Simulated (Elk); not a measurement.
## Energy of BiTe along an even scaling of the cell

System: BiTe (Fm-3m, 2 atoms in the cell).
Method: Kohn-Sham DFT of a periodic cell, PBE, APW+lo converged, no spin polarisation (Elk 11.2.3 (patched build)).

The 6 runs differ only in the geometry, by an even scaling of the cell at fixed fractional positions. The structure derives from an entry of the Crystallography Open Database.

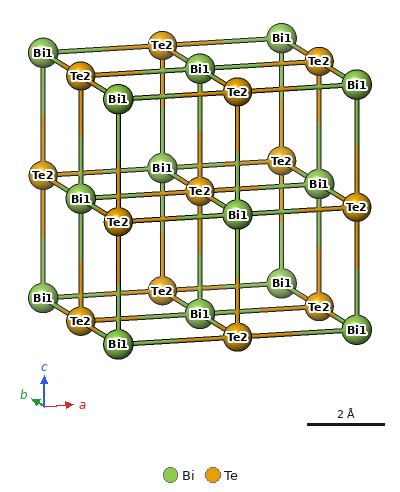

Figure 1. The structure of run 4 (ball-and-stick view of the cell 4 times as large as that of the calculation, set on its symmetry axes, seen slightly off an axis; atoms are numbered from 1 in the order of the input).

**Input of run 4**
```
tasks
  0

xctype
  20

rgkmax
  10.0

gmaxvr
  20.0

lmaxapw
  10

lmaxo
  8

nrmtscf
  1.5

nxlo
  2

lorbcnd
  .true.

nempty
  8

epspot
  1e-06

epsengy
  1e-05

maxscl
  120

stype
  3

swidth
  0.001837466

tforce
  .true.

sppath
  './'

avec
  0.00000000000 6.15375038514 6.15375038514
  6.15375038514 0.00000000000 6.15375038514
  6.15375038514 6.15375038514 0.00000000000

atoms
  2
  'Bi.in'
  1
  0.0000000000 0.0000000000 0.0000000000   0.000 0.000 0.000
  'Te.in'
  1
  0.5000000000 0.5000000000 0.5000000000   0.000 0.000 0.000

ngridk
  7 7 7
```

Command:
```bash
OMP_NUM_THREADS=4 elk
```

Lattice vectors (Å) and fractional positions of run 4:
```
   0.000000    3.256424    3.256424
   3.256424    0.000000    3.256424
   3.256424    3.256424    0.000000
Bi  0.000000  0.000000  0.000000
Te  0.500000  0.500000  0.500000
```

Run 2 has the same physical settings and fractional positions; its lattice vectors (Å) are:
```
   0.000000    3.191278    3.191278
   3.191278    0.000000    3.191278
   3.191278    3.191278    0.000000
```

**Results, with one run withheld**

| run | volume per atom (Å³) | free energy per atom, from the lowest run given (meV) |
| --- | --- | --- |
| 1 | 31.824 | 35.79 |
| 2 | 32.501 | ? |
| 3 | 33.178 | 8.28 |
| 4 | 34.532 | 0.00 |
| 5 | 35.209 | 1.77 |
| 6 | 35.886 | 7.13 |

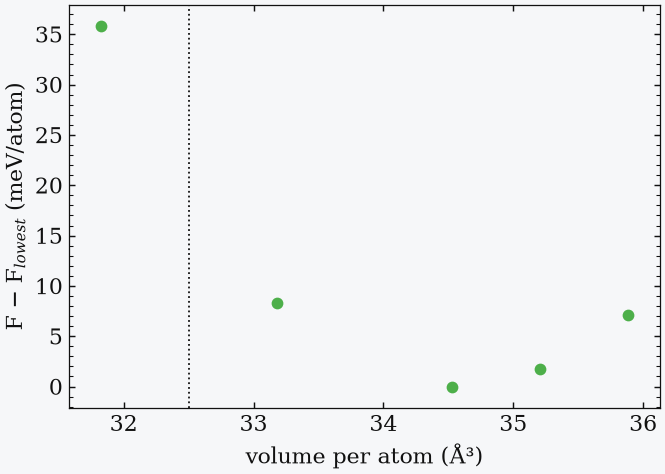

Figure 2. Free energy per atom of the runs given; the dotted line marks run 2.

Fit the runs given and predict run 2.

A cubic polynomial in V^(−2/3) (the Birch–Murnaghan form), fitted to the 5 runs given, misses them by at most 0.04 meV per atom. With x = V^(−2/3) − 0.09515 Å⁻², it reads F = 0.89361 + 2173.4 x + 1.2758e+06 x² + 2.9535e+06 x³ (meV per atom). At run 2 it gives 19.38 meV per atom, and the run itself gives 19.41. The fit has its minimum at 34.535 Å³ per atom, where V d²F/dV² gives 46.5 GPa: the bulk modulus at this level, since symmetry fixes the shape and the positions.

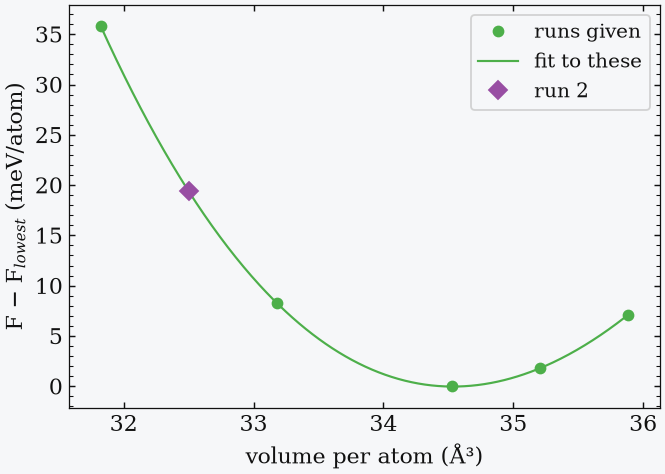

Figure 3. The fit and the withheld run.

**End of the output (run 2)**
```
[...]
 interstitial                :    3.959652855
 muffin-tins (core leakage)
  species : 1 (Bi)
   atom 1                    :    81.12616128     (  0.6699410011E-03)
  species : 2 (Te)
   atom 1                    :    49.91418587     (  0.3969907670E-03)
 total in muffin-tins        :    131.0403471
 total calculated charge     :    134.9988883
 total charge                :    135.0000000
 error                       :   0.1111736831E-02

┌──────────────────────────────┐
│ Self-consistent loop stopped │
└──────────────────────────────┘

Warning : core states of species 1 leak from the muffin-tin :   0.6699410011E-03

Warning : core states of species 2 leak from the muffin-tin :   0.3969907670E-03

Wrote STATE.OUT

Warning : forces can be off the total's slope at a low rgkmax or by a GGA

Forces :
 species :    1 (Bi)
  atom :    1
   Hellmann-Feynman          :    -0.00000000   -0.00000000   -0.00000000
   IBS                       :     0.00000000    0.00000000    0.00000000
   total force               :     0.00000000    0.00000000   -0.00000000
   total magnitude           :     0.00000000
 species :    2 (Te)
  atom :    1
   Hellmann-Feynman          :     0.00000000   -0.00000000    0.00000000
   IBS                       :    -0.00000000    0.00000000   -0.00000000
   total force               :    -0.00000000   -0.00000000    0.00000000
   total magnitude           :     0.00000000
```

The program warns: core states of species 1 leak from the muffin-tin; core states of species 2 leak from the muffin-tin; forces can be off the total's slope: 2 to 8 per cent in diamond at rgkmax 7 and under, 4e-4 Ha/bohr in iron by PBE: check them with a larger rgkmax. Spin–orbit coupling is left out, which matters for Bi.

Cost: 6 timed runs behind this (PBE equation of state; inputs of 2 atoms) needed 20 to 23 s of wall time each (median 22 s), on 4 threads of Arm Neoverse V1. The hosts were shared with other jobs.
